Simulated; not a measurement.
# Run report: AuTe$_{2}$, geometry relaxation (part 1 of 2)

The run: geometry relaxation of AuTe$_{2}$ (C2/m, 6 atoms in the cell). Method and program: DFT PBEsol, scalar-relativistic, plane waves, PAW, no spin polarisation.

The structure derives from an entry of the Crystallography Open Database. It belongs to a series of runs on one base structure; here: biaxial strain in the a-b plane, c and atoms relaxed: -4.0 %.

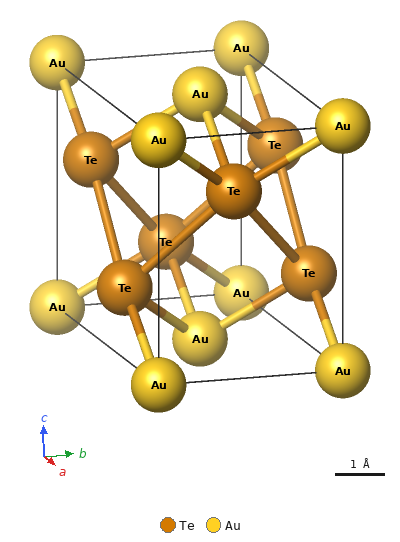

Figure 1. The input geometry (ball-and-stick view of the cell of the calculation, seen slightly off an axis). An atom can appear more than once, as a periodic image. Near neighbours in the periodic cell (some may lie outside the picture): Te has 3 Au at 2.75 to 2.76 Å and 3 Te at 3.16 to 3.18 Å; Au has 6 Te at 2.75 to 2.76 Å.

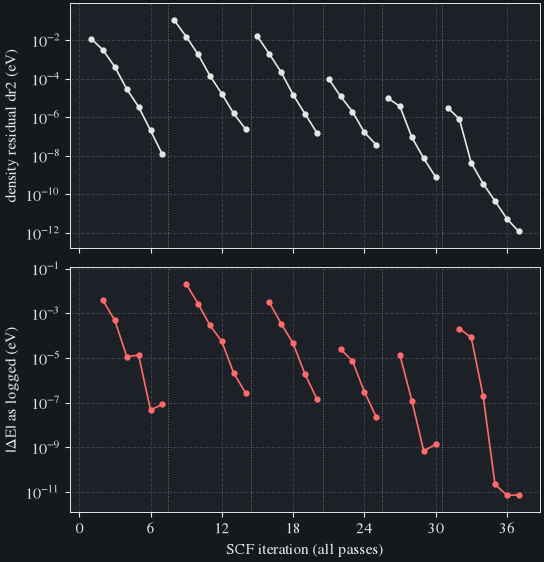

Figure 2. Convergence of the self-consistent field: density residual dr2 and size of the energy change against the SCF iteration. The dotted lines part the SCF passes of the relaxation: geometry steps, rejected trials and re-solves on a re-selected basis. The 6 passes take 5 to 7 iterations each, 37 in all.

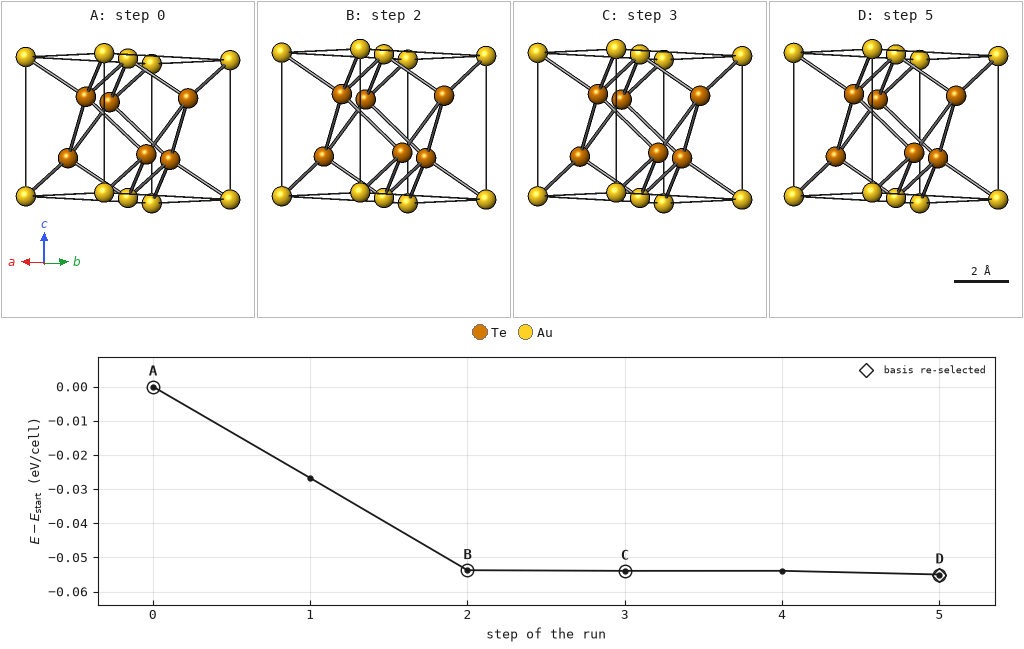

Figure 3. Frames of the relaxation (ball-and-stick view of the cell of the calculation, seen at an oblique angle) above the curves, on which the letters mark them (the first geometry is step 0 here and step 1 in the log).

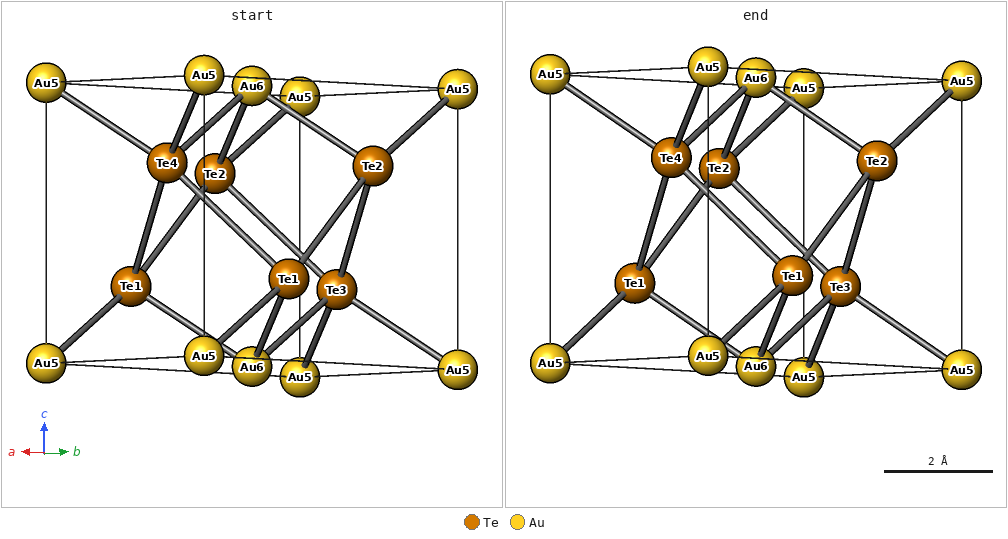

Figure 4. Before (left) and after (right) the relaxation, at one scale (ball-and-stick view of the cell of the calculation, seen at an oblique angle). After 4 geometry steps the energy has fallen by 53.9 meV per cell of the calculation. The largest force component goes from 0.22 to 0.0039 eV/Å. The pressure goes from 6.06 to 2.83 GPa. The largest moves relative to the cell, 0.014 Å, are those of Te1, Te2, Te3 and Te4. Au stays in place. The drawn cell changes as follows: a stays at 6.907 Å, b stays at 3.990 Å, c 5.206 → 5.358 Å (+2.9 %); the volume changes by +2.9 %. Among the contacts that change: Te1–Au6 2.753 → 2.788 Å, Te1–Te2 3.159 → 3.193 Å, Te1–Au5 2.762 → 2.788 Å, Te1–Te4 3.175 → 3.198 Å. The space group (tolerance 0.01 Å) goes from C2/m (No. 12) to P-3m1 (No. 164). A last SCF at the same geometry on a re-selected plane-wave basis shifts the energy by −1.1 meV per cell of the calculation. (Atoms are counted from 1 in the order of the input.)

The input and output of the run follow.

Input file
```yaml
crystal:
  lattice:
    - [6.9072156736, 0.0, 0.0]
    - [0.0, 3.9901941662, 0.0]
    - [-0.0010474139, 0.0, 5.2055161964]
  atoms:
    - { symbol: Te, position: [0.6656074254, 0.0, 0.2907875188] }
    - { symbol: Te, position: [0.3343925746, 0.0, 0.7092124812] }
    - { symbol: Te, position: [0.1656074254, 0.5, 0.2907875188] }
    - { symbol: Te, position: [0.8343925746, 0.5, 0.7092124812] }
    - { symbol: Au, position: [0.0, 0.0, 0.0] }
    - { symbol: Au, position: [0.5, 0.5, 0.0] }
basis:
  ecutwfc: 420
kpoints:
  mp_grid: { grid: [6, 8, 8] }
hamiltonian:
  xc: pbesol
scf:
  occupations: { method: gaussian, width: 0.1 }
output:
  forces: true
  stress: true
  eigenvalues: true
relax:
  adjacent_minimum: "off"
  f_tol: 0.008
  max_steps: 40
  cell: { stress_tol: 0.015, fix: [a, b, gamma] }
```

Launch command:
```bash
dft run input.yaml --threads 1 --pin off --max-ram 2560MiB --backend cpu --events-out ev --progress --plain --runs-dir out
```

Output
```
Engine: dft, aarch64-unknown-linux-gnu
Pseudopotentials: kind: paw
Pseudopotential: Te, paw, valence charge 16, recommended cutoff 420 eV (normal), Te.paw
Pseudopotential: Au, paw, valence charge 19, recommended cutoff 420 eV (normal), Au.paw
Functional definition: PBEsol
  exchange = pbesol_x
  correlation = pbesol_c
Crystal: 6 atoms, lattice volume = 143.470 Å³
Basis set: ecut = 420 eV, 2799 PW (Γ), exchange–correlation on 96×54×72 points (8 copies of the dense FFT grid, shifted against one another)
Bands: 62, of which v1, the nominal top of the filled ones, is band 51 counted from 1 (50 counted from 0)
Symmetry: 8 space group operations
Space group: C2/m (ITA 12), of the structure as read, at distance tolerance 5.2e-5 Å
k-points: 130 of 384
Non-local potential: Te, projectors of the file, l = 0: 2, l = 1: 2, l = 2: 2, l = 3: 2
Non-local potential: Au, projectors of the file, l = 0: 3, l = 1: 2, l = 2: 2, l = 3: 1
PAW form: soft (Blöchl's): semilocal exchange-correlation on the pseudo side does not see the compensation charge
PAW frozen core: Te, regenerated for the run's functional, and the local potential with it (the file was generated under x = pbe(κ = 0.804, μ = 0.2195149727645171), c = pbe(β = 0.06672455060314922))
PAW frozen core: Au, regenerated for the run's functional, and the local potential with it (the file was generated under x = pbe(κ = 0.804, μ = 0.2195149727645171), c = pbe(β = 0.06672455060314922))
PAW one-centre angular grid: Te, 590 points (default); XC on 64 Gauss nodes
PAW one-centre angular grid: Au, 590 points (default); XC on 64 Gauss nodes
Initial density: superposition of atomic densities (neutral atoms: chi_scale 0, normalization atom), corrected by the library's trained network
Initial wavefunctions: pseudopotential atomic-orbital guess
Functional: x = pbesol(κ = 0.804, μ = 0.12345679012345678), c = pbesol(β = 0.046)
SCF iter   1: F=—  HF=-53620.635498 eV  |F-HF|=—  |Δ(HF+E_count)|=         —  Δρ=3.20e-3  dr2=1.19e-2  ethr=1.77e-3  ⟨swp⟩=6.7  Hψ=31306  notcnv=0  defer=160
preconditioner: auto → Kerker (q_TF=auto, 2.577 Å⁻¹)  [metal: Δε(μ)=0.006 eV  Ē_g=9.851 eV  σ=0.100 eV  W_gap=0.04  n_scr=38 (ndim 8)  ℏωp=21.0 eV  f_vac=0.006  D(μ)=2.85/eV (n_scr^D=16)]
SCF iter   2: F=—  HF=-53620.631756 eV  |F-HF|=—  |Δ(HF+E_count)|=   3.74e-3  Δρ=1.55e-3  dr2=3.08e-3  ethr=1.17e-5  ⟨swp⟩=3.0  Hψ=16832  notcnv=0  defer=203
SCF iter   3: F=—  HF=-53620.631281 eV  |F-HF|=—  |Δ(HF+E_count)|=   4.75e-4  Δρ=4.44e-4  dr2=4.11e-4  ethr=3.02e-6  ⟨swp⟩=2.3  Hψ=12872  notcnv=0  defer=203
SCF iter   4: F=—  HF=-53620.631269 eV  |F-HF|=—  |Δ(HF+E_count)|=   1.16e-5  Δρ=1.11e-4  dr2=2.91e-5  ethr=4.03e-7  ⟨swp⟩=2.0  Hψ=9958  notcnv=0  defer=203
SCF iter   5: F=—  HF=-53620.631256 eV  |F-HF|=—  |Δ(HF+E_count)|=   1.32e-5  Δρ=4.71e-5  dr2=3.46e-6  ethr=2.85e-8  ⟨swp⟩=3.0  Hψ=13578  notcnv=0  defer=203
SCF iter   6: F=—  HF=-53620.631256 eV  |F-HF|=—  |Δ(HF+E_count)|=   4.72e-8  Δρ=1.29e-5  dr2=2.11e-7  ethr=3.39e-9  ⟨swp⟩=3.0  Hψ=15030  notcnv=0  defer=203
SCF iter   7: F=-53620.631256 eV  HF=-53620.631256 eV  |F-HF|=5.30e-9  |Δ(HF+E_count)|=   8.34e-8  Δρ=2.99e-6  dr2=1.18e-8  ethr=9.80e-11  ⟨swp⟩=10.0  Hψ=35104  notcnv=0
SCF 1 converged in 7 iterations: F = -53620.631256 eV  dr2 = 1.18e-8
  greatest PAW one-centre occupation: 1.001 electrons in one spin orbital (limit 2), on the Au atom at site 5 (counted from 0), in its partial waves of l = 0
relax step   1: F+E_penalty+E_count = -53620.63125639 eV  Δ(F+E_penalty+E_count) = +0.000e0 eV  max|allowed force component| = 2.188e-1 eV/Å  Δτ_max = 0.0000 Å  P = +6.059 GPa  Ω = 143.470 Å³  fix = [a, b, gamma]  reactions: a +7.102, b +7.221 GPa  (7 SCF iters, dr2 threshold 1.00e-7 eV, accepted)
Crystal: 6 atoms, lattice volume = 150.453 Å³
Basis set: ecut = 420 eV, 2929 PW (Γ), exchange–correlation on 96×54×72 points (8 copies of the dense FFT grid, shifted against one another)
Initial density: handed on by an earlier stage of this run
Initial wavefunctions: those handed on with the density
iter 1 solved again at ethr=1.03e-4 eV; its pass at ethr=3.10e-3 eV (dr2=1.05e-1 eV) is discarded
SCF iter   1: F=—  HF=-53620.681555 eV  |F-HF|=—  |Δ(HF+E_count)|=         —  Δρ=6.16e-3  dr2=1.07e-1  ethr=1.03e-4  ⟨swp⟩=2.1  Hψ=41798  notcnv=0
preconditioner: auto → Kerker (q_TF=auto, 2.557 Å⁻¹)  [metal: Δε(μ)=0.004 eV  Ē_g=9.565 eV  σ=0.100 eV  W_gap=0.02  n_scr=42 (ndim 8)  ℏωp=20.5 eV  f_vac=0.005  D(μ)=2.98/eV (n_scr^D=16)]
SCF iter   2: F=—  HF=-53620.661079 eV  |F-HF|=—  |Δ(HF+E_count)|=   2.05e-2  Δρ=2.45e-3  dr2=1.54e-2  ethr=1.03e-4  ⟨swp⟩=2.0  Hψ=8786  notcnv=0
SCF iter   3: F=—  HF=-53620.658356 eV  |F-HF|=—  |Δ(HF+E_count)|=   2.72e-3  Δρ=9.61e-4  dr2=1.86e-3  ethr=1.51e-5  ⟨swp⟩=2.0  Hψ=9160  notcnv=0
SCF iter   4: F=—  HF=-53620.658065 eV  |F-HF|=—  |Δ(HF+E_count)|=   2.91e-4  Δρ=1.77e-4  dr2=1.44e-4  ethr=1.83e-6  ⟨swp⟩=2.0  Hψ=14699  notcnv=0
SCF iter   5: F=—  HF=-53620.658010 eV  |F-HF|=—  |Δ(HF+E_count)|=   5.52e-5  Δρ=6.87e-5  dr2=1.65e-5  ethr=1.41e-7  ⟨swp⟩=2.0  Hψ=9509  notcnv=0
SCF iter   6: F=—  HF=-53620.658008 eV  |F-HF|=—  |Δ(HF+E_count)|=   2.14e-6  Δρ=2.53e-5  dr2=1.59e-6  ethr=1.61e-8  ⟨swp⟩=2.0  Hψ=13672  notcnv=0
SCF iter   7: F=-53620.658007 eV  HF=-53620.658007 eV  |F-HF|=7.71e-8  |Δ(HF+E_count)|=   2.73e-7  Δρ=9.47e-6  dr2=2.45e-7  ethr=5.88e-10  ⟨swp⟩=7.4  Hψ=33540  notcnv=0
SCF 2 converged in 7 iterations: F = -53620.658007 eV  dr2 = 2.45e-7
relax step   2: F+E_penalty+E_count = -53620.65800731 eV  Δ(F+E_penalty+E_count) = -2.675e-2 eV  max|allowed force component| = 1.698e-1 eV/Å  Δτ_max = 0.0272 Å  P = +0.873 GPa  Ω = 150.453 Å³  energy of the carried Pulay correction = -1.860e-3 eV  fix = [a, b, gamma]  reactions: a +2.703, b +2.277 GPa  (7 SCF iters, dr2 threshold 6.00e-7 eV, accepted)
Crystal: 6 atoms, lattice volume = 147.870 Å³
Basis set: ecut = 420 eV, 2879 PW (Γ), exchange–correlation on 96×54×72 points (8 copies of the dense FFT grid, shifted against one another)
iter 1 solved again at ethr=1.53e-5 eV; its pass at ethr=3.10e-3 eV (dr2=1.56e-2 eV) is discarded
SCF iter   1: F=—  HF=-53620.688489 eV  |F-HF|=—  |Δ(HF+E_count)|=         —  Δρ=2.48e-3  dr2=1.56e-2  ethr=1.53e-5  ⟨swp⟩=1.8  Hψ=40976  notcnv=0
preconditioner: auto → Kerker (q_TF=auto, 2.565 Å⁻¹)  [metal: Δε(μ)=0.023 eV  Ē_g=9.621 eV  σ=0.100 eV  W_gap=0.13  n_scr=42 (ndim 8)  ℏωp=20.7 eV  f_vac=0.004  D(μ)=2.82/eV (n_scr^D=16)]
SCF iter   2: F=—  HF=-53620.685399 eV  |F-HF|=—  |Δ(HF+E_count)|=   3.09e-3  Δρ=9.41e-4  dr2=1.94e-3  ethr=1.53e-5  ⟨swp⟩=2.0  Hψ=8878  notcnv=0
SCF iter   3: F=—  HF=-53620.685057 eV  |F-HF|=—  |Δ(HF+E_count)|=   3.42e-4  Δρ=3.75e-4  dr2=2.18e-4  ethr=1.90e-6  ⟨swp⟩=2.0  Hψ=9714  notcnv=0
SCF iter   4: F=—  HF=-53620.685012 eV  |F-HF|=—  |Δ(HF+E_count)|=   4.52e-5  Δρ=6.33e-5  dr2=1.49e-5  ethr=2.14e-7  ⟨swp⟩=2.0  Hψ=14667  notcnv=0
SCF iter   5: F=—  HF=-53620.685010 eV  |F-HF|=—  |Δ(HF+E_count)|=   1.92e-6  Δρ=2.11e-5  dr2=1.52e-6  ethr=1.46e-8  ⟨swp⟩=2.0  Hψ=8890  notcnv=0
SCF iter   6: F=-53620.685009 eV  HF=-53620.685009 eV  |F-HF|=8.79e-8  |Δ(HF+E_count)|=   1.48e-7  Δρ=8.35e-6  dr2=1.61e-7  ethr=5.88e-10  ⟨swp⟩=7.2  Hψ=33393  notcnv=0
SCF 3 converged in 6 iterations: F = -53620.685009 eV  dr2 = 1.61e-7
relax step   3: F+E_penalty+E_count = -53620.68500939 eV  Δ(F+E_penalty+E_count) = -2.700e-2 eV  max|allowed force component| = 1.243e-2 eV/Å  Δτ_max = 0.0139 Å  P = +2.692 GPa  Ω = 147.870 Å³  energy of the carried Pulay correction = -1.182e-3 eV  fix = [a, b, gamma]  reactions: a +4.237, b +4.011 GPa  (6 SCF iters, dr2 threshold 6.00e-7 eV, accepted)
Crystal: 6 atoms, lattice volume = 147.667 Å³
Basis set: ecut = 420 eV, 2859 PW (Γ), exchange–correlation on 96×54×72 points (8 copies of the dense FFT grid, shifted against one another)
iter 1 solved again at ethr=7.27e-8 eV; its pass at ethr=3.10e-3 eV (dr2=7.42e-5 eV) is discarded
SCF iter   1: F=—  HF=-53620.685231 eV  |F-HF|=—  |Δ(HF+E_count)|=         —  Δρ=1.95e-4  dr2=9.78e-5  ethr=7.27e-8  ⟨swp⟩=3.0  Hψ=34380  notcnv=0
preconditioner: auto → Kerker (q_TF=auto, 2.565 Å⁻¹)  [metal: Δε(μ)=0.014 eV  Ē_g=9.652 eV  σ=0.100 eV  W_gap=0.08  n_scr=42 (ndim 8)  ℏωp=20.7 eV  f_vac=0.004  D(μ)=2.80/eV (n_scr^D=16)]
SCF iter   2: F=—  HF=-53620.685206 eV  |F-HF|=—  |Δ(HF+E_count)|=   2.49e-5  Δρ=7.38e-5  dr2=1.22e-5  ethr=7.27e-8  ⟨swp⟩=2.0  Hψ=9915  notcnv=0
SCF iter   3: F=—  HF=-53620.685199 eV  |F-HF|=—  |Δ(HF+E_count)|=   7.27e-6  Δρ=2.98e-5  dr2=1.97e-6  ethr=1.20e-8  ⟨swp⟩=1.8  Hψ=8623  notcnv=0
SCF iter   4: F=—  HF=-53620.685199 eV  |F-HF|=—  |Δ(HF+E_count)|=   3.11e-7  Δρ=7.15e-6  dr2=1.66e-7  ethr=1.93e-9  ⟨swp⟩=2.0  Hψ=14697  notcnv=0
SCF iter   5: F=-53620.685199 eV  HF=-53620.685199 eV  |F-HF|=2.74e-8  |Δ(HF+E_count)|=   2.29e-8  Δρ=4.01e-6  dr2=3.75e-8  ethr=7.27e-11  ⟨swp⟩=6.3  Hψ=30093  notcnv=0
SCF 4 converged in 5 iterations: F = -53620.685199 eV  dr2 = 3.75e-8
relax step   4: F+E_penalty+E_count = -53620.68519886 eV  Δ(F+E_penalty+E_count) = -1.895e-4 eV  max|allowed force component| = 2.508e-3 eV/Å  Δτ_max = 0.0012 Å  P = +2.843 GPa  Ω = 147.667 Å³  energy of the carried Pulay correction = -1.128e-3 eV  fix = [a, b, gamma]  reactions: a +4.366, b +4.155 GPa  (5 SCF iters, dr2 threshold 7.41e-8 eV, accepted)
Crystal: 6 atoms, lattice volume = 147.674 Å³
iter 1 solved again at ethr=8.78e-9 eV; its pass at ethr=3.10e-3 eV (dr2=8.96e-6 eV) is discarded
```

Run time: the PBEsol cell relaxation behind this (6 atoms in its input) took 7.8 min (wall time) on one thread of Arm Neoverse V1, with a peak memory of 0.97 GiB. The host was shared, so the time is rough. The program was a development build.
